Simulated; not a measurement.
**Charge state +1 of N_F in LiF (Fm-3m)**

Aim: the structure, spin and electronic states of N_F in LiF (Fm-3m) with charge +1. The model is a cell of 54 host atoms with 1 F taken out and 1 N put in.

Program: an electronic-structure code. Level of theory: plane-wave PAW DFT, PBEsol; relaxation and single points of a defect supercell at fixed charge in a uniform background. Results are calculated unless marked as measured.

## 1. The structure

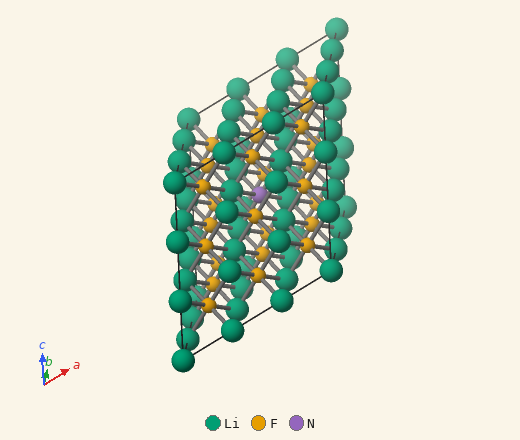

Start, viewed slightly off an axis; lithium teal, fluorine orange, nitrogen purple. Bonds to atoms that aren't drawn are left out. Some periodic images of atoms are drawn too.

The cell holds 54 atoms: 27 Li, 26 F and 1 N. Cell: a = 8.499 Å, b = 8.499 Å, c = 8.499 Å, α = 60.0°, β = 60.0°, γ = 60.0°. It derives from LiF (space group Fm-3m). Nearest the centre at fractional (0.500, 0.500, 0.500): N28 at 0.00 Å, Li29 at 2.00 Å, Li35 at 2.00 Å, Li51 at 2.00 Å, Li47 at 2.00 Å, Li45 at 2.00 Å, Li33 at 2.00 Å, F12 at 2.83 Å. The cell carries charge +1.

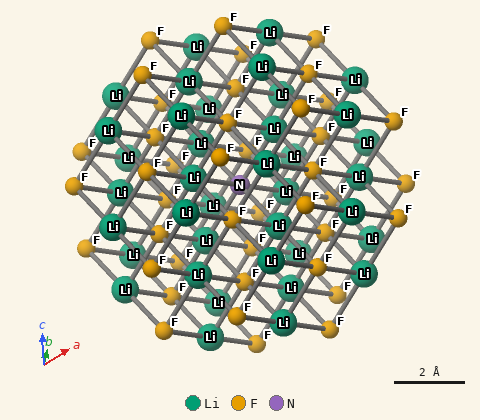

The atoms within 5 Å of the centre.

Screening for the image-charge correction: ε∞ = 2.09, ε0 = 9.46, from a response run on this crystal (DFPT, PBEsol) at that run's own cell.

The cell's shortest repeat is 8.5 Å.

The total moment is held at 3 μB.

## 2. Relaxation, PBEsol

Random displacements of about 0.05 Å break the site symmetry at the start, so that the relaxation can reach a distorted minimum if there is one. Forces are taken at one point at (¼, ¼, ¼). The cell holds 1 electron fewer than the neutral one, with a uniform background that keeps it neutral on the whole. The moment is locked at 3 μB to get this spin state; other moments, where tried, are runs of their own.

Input file qp1_M3.relax/input.yaml:

```yaml
crystal:
  lattice:
    - [0.0, 6.00988155, 6.00988155]
    - [6.00988155, 0.0, 6.00988155]
    - [6.00988155, 6.00988155, 0.0]
  atoms:
    - { symbol: Li, position: [0.0, 0.0, 0.0] }
    - { symbol: F, position: [0.16666667, 0.16666667, 0.16666667] }
    - { symbol: Li, position: [0.0, 0.0, 0.33333333] }
    - { symbol: F, position: [0.16666667, 0.16666667, 0.5] }
    - { symbol: Li, position: [0.0, 0.0, 0.66666667] }
    - { symbol: F, position: [0.16666667, 0.16666667, 0.83333333] }
    - { symbol: Li, position: [0.0, 0.33333333, 0.0] }
    - { symbol: F, position: [0.16666667, 0.5, 0.16666667] }
    - { symbol: Li, position: [0.0, 0.33333333, 0.33333333] }
    - { symbol: F, position: [0.16666667, 0.5, 0.5] }
    - { symbol: Li, position: [0.0, 0.33333333, 0.66666667] }
    - { symbol: F, position: [0.16666667, 0.5, 0.83333333] }
    - { symbol: Li, position: [0.0, 0.66666667, 0.0] }
    - { symbol: F, position: [0.16666667, 0.83333333, 0.16666667] }
    - { symbol: Li, position: [0.0, 0.66666667, 0.33333333] }
    - { symbol: F, position: [0.16666667, 0.83333333, 0.5] }
    - { symbol: Li, position: [0.0, 0.66666667, 0.66666667] }
    - { symbol: F, position: [0.16666667, 0.83333333, 0.83333333] }
    - { symbol: Li, position: [0.33333333, 0.0, 0.0] }
    - { symbol: F, position: [0.5, 0.16666667, 0.16666667] }
    - { symbol: Li, position: [0.33333333, 0.0, 0.33333333] }
    - { symbol: F, position: [0.5, 0.16666667, 0.5] }
    - { symbol: Li, position: [0.33333333, 0.0, 0.66666667] }
    - { symbol: F, position: [0.5, 0.16666667, 0.83333333] }
    - { symbol: Li, position: [0.33333333, 0.33333333, 0.0] }
    - { symbol: F, position: [0.5, 0.5, 0.16666667] }
    - { symbol: Li, position: [0.33333333, 0.33333333, 0.33333333] }
    - { symbol: "N", position: [0.5, 0.5, 0.5] }
    - { symbol: Li, position: [0.33333333, 0.33333333, 0.66666667] }
    - { symbol: F, position: [0.5, 0.5, 0.83333333] }
    - { symbol: Li, position: [0.33333333, 0.66666667, 0.0] }
    - { symbol: F, position: [0.5, 0.83333333, 0.16666667] }
    - { symbol: Li, position: [0.33333333, 0.66666667, 0.33333333] }
    - { symbol: F, position: [0.5, 0.83333333, 0.5] }
    - { symbol: Li, position: [0.33333333, 0.66666667, 0.66666667] }
    - { symbol: F, position: [0.5, 0.83333333, 0.83333333] }
    - { symbol: Li, position: [0.66666667, 0.0, 0.0] }
    - { symbol: F, position: [0.83333333, 0.16666667, 0.16666667] }
    - { symbol: Li, position: [0.66666667, 0.0, 0.33333333] }
    - { symbol: F, position: [0.83333333, 0.16666667, 0.5] }
    - { symbol: Li, position: [0.66666667, 0.0, 0.66666667] }
    - { symbol: F, position: [0.83333333, 0.16666667, 0.83333333] }
    - { symbol: Li, position: [0.66666667, 0.33333333, 0.0] }
    - { symbol: F, position: [0.83333333, 0.5, 0.16666667] }
    - { symbol: Li, position: [0.66666667, 0.33333333, 0.33333333] }
    - { symbol: F, position: [0.83333333, 0.5, 0.5] }
    - { symbol: Li, position: [0.66666667, 0.33333333, 0.66666667] }
    - { symbol: F, position: [0.83333333, 0.5, 0.83333333] }
    - { symbol: Li, position: [0.66666667, 0.66666667, 0.0] }
    - { symbol: F, position: [0.83333333, 0.83333333, 0.16666667] }
    - { symbol: Li, position: [0.66666667, 0.66666667, 0.33333333] }
    - { symbol: F, position: [0.83333333, 0.83333333, 0.5] }
    - { symbol: Li, position: [0.66666667, 0.66666667, 0.66666667] }
    - { symbol: F, position: [0.83333333, 0.83333333, 0.83333333] }
  host:
    repeats: [3, 3, 3]
    atoms:
      - { symbol: Li, position: [0.0, 0.0, 0.0] }
      - { symbol: F, position: [0.5, 0.5, 0.5] }
total_charge: 1
basis:
  ecutwfc: 420
  xc_grid: 2
hamiltonian:
  xc: pbesol
  pseudopotentials: { kind: paw, paw: { folder: soft_1 }, xc_functional: pbe }
kpoints:
  mp_grid: { grid: [1, 1, 1], shift: [0.25, 0.25, 0.25] }
magnetization:
  spin_polarized: true
  initial_magnetization: 3
  spin_locking: { lock_magnetization: hard }
scf:
  occupations: { method: fixed }
  max_iter: 60
output:
  forces: true
  charged_corrections:
    epsilon: 2.09
    static_epsilon: 9.46
    defect_position: [0.5, 0.5, 0.5]
relax:
  f_tol: 0.02
  max_steps: 80
  random_displacement: { amplitude: 0.05, seed: 1666 }
checkpoint:
  write: "../qp1_M3.relax.run"
  compress: false
  write_wavefunctions: true
  write_every: 100000
```

Run with:

```console
$ dft run input.yaml --threads 4 --pin off --max-ram 7536MiB --backend cpu --events-out ev --progress --plain --runs-dir out
```

Numbers of over 12 decimals in the logs are rounded to 6 here.

Output:

```text
[... repeated set-up lines and file paths are left out, and long positions are rounded to six places ...]
Engine: dft, aarch64-unknown-linux-gnu
Pseudopotentials: kind: paw
Pseudopotential: Li, paw, valence charge 3, recommended cutoff 420 eV (normal), soft_1/Li.paw
Pseudopotential: F, paw, valence charge 7, recommended cutoff 420 eV (normal), soft_1/F.paw
Pseudopotential: N, paw, valence charge 5, recommended cutoff 420 eV (normal), soft_1/N.paw
Functional definition: PBEsol
  exchange = pbesol_x
  correlation = pbesol_c
Crystal: 54 atoms, lattice volume = 434.138 Å³
Basis set: ecut = 420 eV, 8441 PW (Γ), exchange–correlation on 120×120×120 points (8 copies of the dense FFT grid, shifted against one another)
Bands: 189, of which v1, the nominal top of the filled ones, is band 134 counted from 1 (133 counted from 0)
Symmetry: 1 space group operations
k-points: 1
Non-local potential: Li, projectors of the file, l = 0: 3, l = 1: 2, l = 2: 1
Non-local potential: F, projectors of the file, l = 0: 2, l = 1: 2, l = 2: 1
Non-local potential: N, projectors of the file, l = 0: 2, l = 1: 2, l = 2: 1
PAW form: soft (Blöchl's): semilocal exchange-correlation on the pseudo side does not see the compensation charge
PAW frozen core: F, regenerated for the run's functional, and the local potential with it (the file was generated under x = pbe(κ = 0.804, μ = 0.219515), c = pbe(β = 0.066725))
PAW frozen core: N, regenerated for the run's functional, and the local potential with it (the file was generated under x = pbe(κ = 0.804, μ = 0.219515), c = pbe(β = 0.066725))
PAW one-centre angular grid: Li, 110 points (default); XC on 64 Gauss nodes
PAW one-centre angular grid: F, 110 points (default); XC on 64 Gauss nodes
PAW one-centre angular grid: N, 110 points (default); XC on 64 Gauss nodes
Initial density: superposition of atomic densities (chi_scale 0.1, normalization cell, long waves kept (reshape's long-wave potential 0.31 eV rms))
Starting moments: Σ|m| = 3 μB on 54 of 54 sites
Initial wavefunctions: pseudopotential atomic-orbital guess
Functional: x = pbesol(κ = 0.804, μ = 0.123457), c = pbesol(β = 0.046)
SCF iter   1: F=—  HF=-26753.795430 eV  |F-HF|=—  |Δ(HF+E_count)|=         —  Δρ=6.17e-2 (↑4.28e-2 ↓6.17e-2)  dr2=6.77e1  dr2_m=1.06e0  M=3.000 μB ∫|m|=3.037 μB  β_m=0.30  ethr=3.10e-3  ⟨swp⟩=4.0  Hψ=1177  notcnv=0  defer=90
preconditioner: auto → Resta (q_TF=auto, 2.516 Å⁻¹)  ε∞=2.9  [insulator: Δε(μ)=0.045 eV  Ē_g=19.110 eV  n_scr=112 (ndim 8)  ℏωp=26.0 eV  f_vac=0.000  ε∞_Penn≈2.9]
spin=Collinear: Resta preconditioning applied to the charge; magnetization (m = ρ↑ − ρ↓) channel mixes plain (no charge-response kernel on spin).
SCF iter   2: F=—  HF=-26749.206519 eV  |F-HF|=—  |Δ(HF+E_count)|=    4.59e0  Δρ=5.14e-2 (↑2.34e-2 ↓5.14e-2)  dr2=1.14e1  dr2_m=3.04e0  M=3.000 μB ∫|m|=3.192 μB  β_m=0.28  ethr=3.10e-3  ⟨swp⟩=2.5  Hψ=594  notcnv=0  defer=101
SCF iter   3: F=—  HF=-26749.222570 eV  |F-HF|=—  |Δ(HF+E_count)|=   1.61e-2  Δρ=3.74e-2 (↑2.06e-2 ↓3.74e-2)  dr2=5.00e0  dr2_m=2.00e0  M=3.000 μB ∫|m|=3.156 μB  β_m=0.18  ethr=3.10e-3  ⟨swp⟩=2.0  Hψ=481  notcnv=0  defer=105
SCF iter   4: F=—  HF=-26749.908135 eV  |F-HF|=—  |Δ(HF+E_count)|=   6.86e-1  Δρ=2.11e-2 (↑1.72e-2 ↓2.11e-2)  dr2=1.99e0  dr2_m=7.00e-1  M=3.000 μB ∫|m|=3.102 μB  β_m=0.47  ethr=1.87e-3  ⟨swp⟩=2.0  Hψ=499  notcnv=0  defer=106
SCF iter   5: F=—  HF=-26751.349886 eV  |F-HF|=—  |Δ(HF+E_count)|=    1.44e0  Δρ=4.69e-2 (↑4.36e-3 ↓4.69e-2)  dr2=1.61e1  dr2_m=2.00e0  M=3.000 μB ∫|m|=3.249 μB  β_m=0.37  ethr=7.45e-4  ⟨swp⟩=2.5  Hψ=513  notcnv=0  defer=105  recentre
SCF iter   6: F=—  HF=-26750.943542 eV  |F-HF|=—  |Δ(HF+E_count)|=   4.06e-1  Δρ=9.72e-3 (↑2.41e-3 ↓9.72e-3)  dr2=3.73e-1  dr2_m=8.15e-2  M=3.000 μB ∫|m|=3.158 μB  β_m=0.32  ethr=7.45e-4  ⟨swp⟩=1.5  Hψ=397  notcnv=0  defer=106
SCF iter   7: F=—  HF=-26750.912419 eV  |F-HF|=—  |Δ(HF+E_count)|=   3.11e-2  Δρ=7.76e-3 (↑1.37e-3 ↓7.76e-3)  dr2=2.44e-1  dr2_m=5.94e-2  M=3.000 μB ∫|m|=3.146 μB  β_m=0.66  ethr=1.40e-4  ⟨swp⟩=2.0  Hψ=364  notcnv=0  defer=106
SCF iter   8: F=—  HF=-26750.895460 eV  |F-HF|=—  |Δ(HF+E_count)|=   1.70e-2  Δρ=4.56e-3 (↑6.40e-4 ↓4.56e-3)  dr2=1.39e-1  dr2_m=2.19e-2  M=3.000 μB ∫|m|=3.119 μB  β_m=0.83  ethr=9.13e-5  ⟨swp⟩=2.0  Hψ=446  notcnv=0  defer=106
SCF iter   9: F=—  HF=-26750.883040 eV  |F-HF|=—  |Δ(HF+E_count)|=   1.24e-2  Δρ=2.69e-3 (↑3.33e-4 ↓2.69e-3)  dr2=5.40e-2  dr2_m=7.02e-3  M=3.000 μB ∫|m|=3.108 μB  β_m=0.84  ethr=5.22e-5  ⟨swp⟩=2.0  Hψ=337  notcnv=0  defer=107
SCF iter  10: F=—  HF=-26750.876885 eV  |F-HF|=—  |Δ(HF+E_count)|=   6.16e-3  Δρ=1.86e-3 (↑1.24e-4 ↓1.86e-3)  dr2=2.71e-2  dr2_m=3.34e-3  M=3.000 μB ∫|m|=3.103 μB  β_m=0.81  ethr=2.02e-5  ⟨swp⟩=2.0  Hψ=427  notcnv=0  defer=107
SCF iter  11: F=—  HF=-26750.874626 eV  |F-HF|=—  |Δ(HF+E_count)|=   2.26e-3  Δρ=1.44e-3 (↑1.01e-4 ↓1.44e-3)  dr2=1.55e-2  dr2_m=1.99e-3  M=3.000 μB ∫|m|=3.101 μB  β_m=0.70  ethr=1.01e-5  ⟨swp⟩=2.0  Hψ=282  notcnv=0  defer=107
SCF iter  12: F=—  HF=-26750.873517 eV  |F-HF|=—  |Δ(HF+E_count)|=   1.11e-3  Δρ=1.16e-3 (↑3.55e-5 ↓1.16e-3)  dr2=1.03e-2  dr2_m=1.34e-3  M=3.000 μB ∫|m|=3.100 μB  β_m=0.85  ethr=5.79e-6  ⟨swp⟩=1.0  Hψ=280  notcnv=0  defer=100
SCF iter  13: F=—  HF=-26750.871417 eV  |F-HF|=—  |Δ(HF+E_count)|=   2.10e-3  Δρ=1.18e-4 (↑8.68e-5 ↓1.18e-4)  dr2=1.15e-4  dr2_m=6.09e-6  M=3.000 μB ∫|m|=3.097 μB  β_m=0.81  ethr=3.84e-6  ⟨swp⟩=2.0  Hψ=448  notcnv=0  defer=107
SCF iter  14: F=—  HF=-26750.871976 eV  |F-HF|=—  |Δ(HF+E_count)|=   5.59e-4  Δρ=4.59e-5 (↑3.29e-5 ↓4.59e-5)  dr2=1.71e-5  dr2_m=4.71e-7  M=3.000 μB ∫|m|=3.097 μB  β_m=0.72  ethr=4.32e-8  ⟨swp⟩=2.0  Hψ=536  notcnv=0  defer=106
SCF iter  15: F=-26750.871972 eV  HF=-26750.871973 eV  |F-HF|=1.27e-6  |Δ(HF+E_count)|=   2.98e-6  Δρ=1.61e-5 (↑1.37e-5 ↓1.61e-5)  dr2=2.30e-6  dr2_m=8.26e-8  M=3.000 μB ∫|m|=3.098 μB  ethr=3.75e-9  ⟨swp⟩=3.0  Hψ=814  notcnv=0
SCF 1 converged in 15 iterations: F = -26750.871972 eV  dr2 = 2.30e-6
  greatest PAW one-centre occupation: 1.000 electrons in one spin orbital (limit 2), on the Li atom at site 46 (counted from 0), in its partial waves of l = 0
relax step   1: F+E_penalty+E_count = -26750.87197151 eV  Δ(F+E_penalty+E_count) = +0.000e0 eV  max|allowed force component| = 1.901e0 eV/Å  Δτ_max = 0.0000 Å  (15 SCF iters, dr2 threshold 1.00e-5 eV, accepted)
[... the SCF cycles and remarks between the steps are left out from here to the last step ...]
relax step   2: F+E_penalty+E_count = -26751.90405971 eV  Δ(F+E_penalty+E_count) = -1.032e0 eV  max|allowed force component| = 1.174e0 eV/Å  Δτ_max = 0.0978 Å  (6 SCF iters, dr2 threshold 1.00e-4 eV, accepted)
relax step   3: F+E_penalty+E_count = -26752.44485341 eV  Δ(F+E_penalty+E_count) = -5.408e-1 eV  max|allowed force component| = 8.398e-1 eV/Å  Δτ_max = 0.1570 Å  (6 SCF iters, dr2 threshold 8.62e-5 eV, accepted)
relax step   4: F+E_penalty+E_count = -26752.57691273 eV  Δ(F+E_penalty+E_count) = -1.321e-1 eV  max|allowed force component| = 3.844e-2 eV/Å  Δτ_max = 0.1852 Å  (6 SCF iters, dr2 threshold 1.00e-4 eV, accepted)
relax step   5: F+E_penalty+E_count = -26752.57691646 eV  Δ(F+E_penalty+E_count) = -3.732e-6 eV  max|allowed force component| = 3.860e-2 eV/Å  Δτ_max = 0.0000 Å  (4 SCF iters, accepted)
SCF iter   1: F=—  HF=-26752.576155 eV  |F-HF|=—  |Δ(HF+E_count)|=         —  Δρ=6.83e-4 (↑6.83e-4 ↓6.34e-4)  dr2=1.95e-3  dr2_m=8.77e-4  M=3.000 μB ∫|m|=3.063 μB  β_m=0.30  ethr=1.48e-5  ⟨swp⟩=4.0  Hψ=670  notcnv=0  defer=106
SCF iter   2: F=—  HF=-26752.576820 eV  |F-HF|=—  |Δ(HF+E_count)|=   6.65e-4  Δρ=4.84e-4 (↑4.84e-4 ↓4.71e-4)  dr2=9.19e-4  dr2_m=5.08e-4  M=3.000 μB ∫|m|=3.063 μB  β_m=0.65  ethr=7.29e-7  ⟨swp⟩=1.5  Hψ=476  notcnv=0  defer=105
SCF iter   3: F=—  HF=-26752.577783 eV  |F-HF|=—  |Δ(HF+E_count)|=   9.64e-4  Δρ=1.23e-4 (↑6.97e-5 ↓1.23e-4)  dr2=6.22e-5  dr2_m=1.98e-5  M=3.000 μB ∫|m|=3.063 μB  β_m=0.69  ethr=3.44e-7  ⟨swp⟩=2.0  Hψ=497  notcnv=0  defer=98
SCF iter   4: F=—  HF=-26752.578356 eV  |F-HF|=—  |Δ(HF+E_count)|=   5.72e-4  Δρ=4.80e-5 (↑3.34e-5 ↓4.80e-5)  dr2=1.23e-5  dr2_m=2.05e-6  M=3.000 μB ∫|m|=3.063 μB  β_m=0.70  ethr=2.33e-8  ⟨swp⟩=2.0  Hψ=488  notcnv=0  defer=98
SCF iter   5: F=—  HF=-26752.578355 eV  |F-HF|=—  |Δ(HF+E_count)|=   8.14e-7  Δρ=8.92e-6 (↑7.49e-6 ↓8.92e-6)  dr2=4.78e-7  dr2_m=1.19e-7  M=3.000 μB ∫|m|=3.063 μB  β_m=0.75  ethr=4.62e-9  ⟨swp⟩=2.0  Hψ=470  notcnv=0  defer=98
SCF iter   6: F=-26752.578355 eV  HF=-26752.578355 eV  |F-HF|=3.14e-8  |Δ(HF+E_count)|=   1.56e-7  Δρ=2.94e-6 (↑2.90e-6 ↓2.94e-6)  dr2=8.18e-8  dr2_m=3.57e-9  M=3.000 μB ∫|m|=3.063 μB  ethr=3.75e-11  ⟨swp⟩=3.0  Hψ=885  notcnv=0
SCF 6 converged in 6 iterations: F = -26752.578355 eV  dr2 = 8.18e-8
relax step   6: F+E_penalty+E_count = -26752.57835521 eV  Δ(F+E_penalty+E_count) = -1.439e-3 eV  max|allowed force component| = 4.097e-3 eV/Å  Δτ_max = 0.0091 Å  (6 SCF iters, accepted)
NSCF: frozen V_eff on 1 k-points
the search or the solves at the SCF's close may have found levels that the self-consistency loop had missed (the run counts none). By its estimate they hold under 1e-12 electrons; where the run keeps them, the occupations were computed again with them
the band table was solved once a step of the walk had ended and its energy, with any forces and stress, was formed, with the checks that follow a solve (1819 applications of the Hamiltonian). They found nothing against the state; [...]
SCF converged after 6 iterations
Stability checked in part: among states of this total moment the steps that led to this state did not find it unstable. No probe was made; neither looks for a lower state of another moment (fixed_total_moment; see scf.lower_state_search)
Magnetization: 3.0000 μB (135.0000 up, 132.0000 down)
Absolute magnetization: 3.0605 μB (∫|ρ↑−ρ↓|, with the PAW one-centre terms)
Spin contamination: 0.0043 ħ² per cell (⟨S²⟩ above its minimum at these occupations)
Per-site moments (μB) at R_I (Å): [(2.9798512202006623e-5, 0.813786), (-4.28956675317265e-5, 0.824474), (3.933158932251732e-5, 0.824476), [... 51 left out ...]
Free energy (F): -26752.578355 eV
Harris-Foulkes:  -26752.578355 eV  (|F-HF|=3.14e-8)
Internal energy: -26752.578355 eV  (E = F + TS)
E sigma→0 (E₀):  -26752.578355 eV
Fermi energy:    1.052617 (↑ 1.052617, ↓ 1.019430) eV
--- Per-component energies (eV) ---
  E_band       = -3107.418078
  E_kinetic    = 5734.708972
  E_local      = -17186.507249  (includes V_loc(G=0)·N_el)
  E_nonlocal   = 1790.169688
  E_hartree    = 5934.876970
  E_xc         = -2289.586788
  E_vxc        = -2956.521138  (∫ρ·V_xc dr)
  E_paw        = -5887.876592  (= ΣΔE_a)
  E_vpaw       = -2359.052525  (= ΣTr[D̂ρ^β])
  E_aug_tail   = 0.026478  (compensation charges beyond the density's cutoff)
  E_ewald      = -14849.521442
  E_core_change = 1.131608  (= ΣΔE_core)
  E_smearing   = -0.000000  (= −TS)
  E_closure    = 0.000000  (closes the sum)
  E_deformation_potential = 15.827212  (in the stress; not in F)
  Σ components = -26752.578355   (vs F -26752.578355, Δ=0.00e0)
--- Forces (eV/Å), atoms counted from 1 ---
  atom   1  Li    -0.00110434    -0.00011100    -0.00062175
  atom   2  F      0.00085189     0.00089851     0.00154738
  [... 7 atoms left out ...]
  atom  10  F      0.00025356     0.00095172     0.00077754
  [... 13 atoms left out ...]
  atom  24  F      0.00078153     0.00171674    -0.00158210
  [... 3 atoms left out ...]
  atom  28  N     -0.00100040    -0.00093124     0.00031768
  atom  29  Li    -0.00177564    -0.00409626    -0.00113135
  [... 2 atoms left out ...]
  atom  32  F      0.00065028    -0.00137619     0.00129294
  atom  33  Li    -0.00056025    -0.00110820    -0.00386241
  [... 1 atom left out ...]
  atom  35  Li     0.00233453    -0.00162455     0.00003413
  [... 9 atoms left out ...]
  atom  45  Li    -0.00157287    -0.00035880     0.00002962
  [... 1 atom left out ...]
  atom  47  Li    -0.00272657     0.00147165     0.00301374
  [... 3 atoms left out ...]
  atom  51  Li     0.00048940     0.00248139     0.00027158
  [... 3 atoms left out ...]
  max |Σ_I F_I| component: 4.60e-5 eV/Å
--- Charged-cell corrections in eV (Makov–Payne, q = +1.000 e, ε = 9.460) ---
  F (periodic)     = -26752.578355  (uncorrected; the corrections below are reported, never added to it)
  E_corr1          = +0.290309  (monopole, q²α_M/2εL)
  F Makov-Payne    = -26752.288046  (F + E_corr1; no measured alignment; for a localised charge, not one spread in a band: unchecked)
  no potential alignment in this run, which stands beside a crystal: run the host's input off dft write-host-input, and read the two finished runs by dft place-levels (neither reads a slab, a wire or a sheet, whose cell leaves a vacuum)
--- Band table (eV) ---
  k-point 0 ↑: bands = ["-39.1683", "-39.1572", "-39.1554", "-39.1548", [... 181 left out ...] "18.2268", "18.3992", "18.3995", "18.4262"]
  k-point 0 ↓: bands = ["-39.1644", "-39.1536", "-39.1517", "-39.1512", [... 181 left out ...] "18.2544", "18.4689", "18.4694", "18.4698"]
--- Relaxed structure (6 steps of the walk, 6 accepted, 0 SCFs on fresh bases) ---
  F+E_penalty+E_count = -26752.57835521 eV   max|allowed force component| = 4.097e-3 eV/Å
  atoms:
    - { symbol: Li, position: [-0.000119, -0.000415, 0.000667] }
    - { symbol: F, position: [0.166200, 0.165844, 0.166963] }
    [... 7 atoms left out ...]
    - { symbol: F, position: [0.170706, 0.499548, 0.500630] }
    [... 13 atoms left out ...]
    - { symbol: F, position: [0.499891, 0.170268, 0.829949] }
    [... 3 atoms left out ...]
    - { symbol: N, position: [0.499892, 0.499568, 0.500696] }
    - { symbol: Li, position: [0.315994, 0.315607, 0.684354] }
    [... 2 atoms left out ...]
    - { symbol: F, position: [0.499892, 0.828885, 0.171308] }
    - { symbol: Li, position: [0.316037, 0.683236, 0.316666] }
    [... 1 atom left out ...]
    - { symbol: Li, position: [0.316366, 0.683462, 0.684566] }
    [... 9 atoms left out ...]
    - { symbol: Li, position: [0.683476, 0.315664, 0.316736] }
    [... 1 atom left out ...]
    - { symbol: Li, position: [0.683713, 0.316017, 0.684669] }
    [... 3 atoms left out ...]
    - { symbol: Li, position: [0.683816, 0.683534, 0.316977] }
    [... 3 atoms left out ...]
```

The job ended after 48 s (4 threads of Arm Neoverse V1, shared host; peak memory 1.2 GiB; 3.1 min of CPU time).

[end of part 1 of 2]

[Logs are printed without paths, hosts, clocks, repeated set-up lines and the standing remarks that a program may print on its own settings, such as how far it seeks lower states.]

[Hosts, paths, dates, database ids (printed as entryN), source tags and the programs' standing remarks are cut or masked in the printed files.]

[A defect's name tells the site on which it was built; relaxed atoms can leave that site.]

[For some hosts the program warned that the k-mesh of the response run may be too coarse for force constants and the static dielectric constant; such warnings are not shown here.]
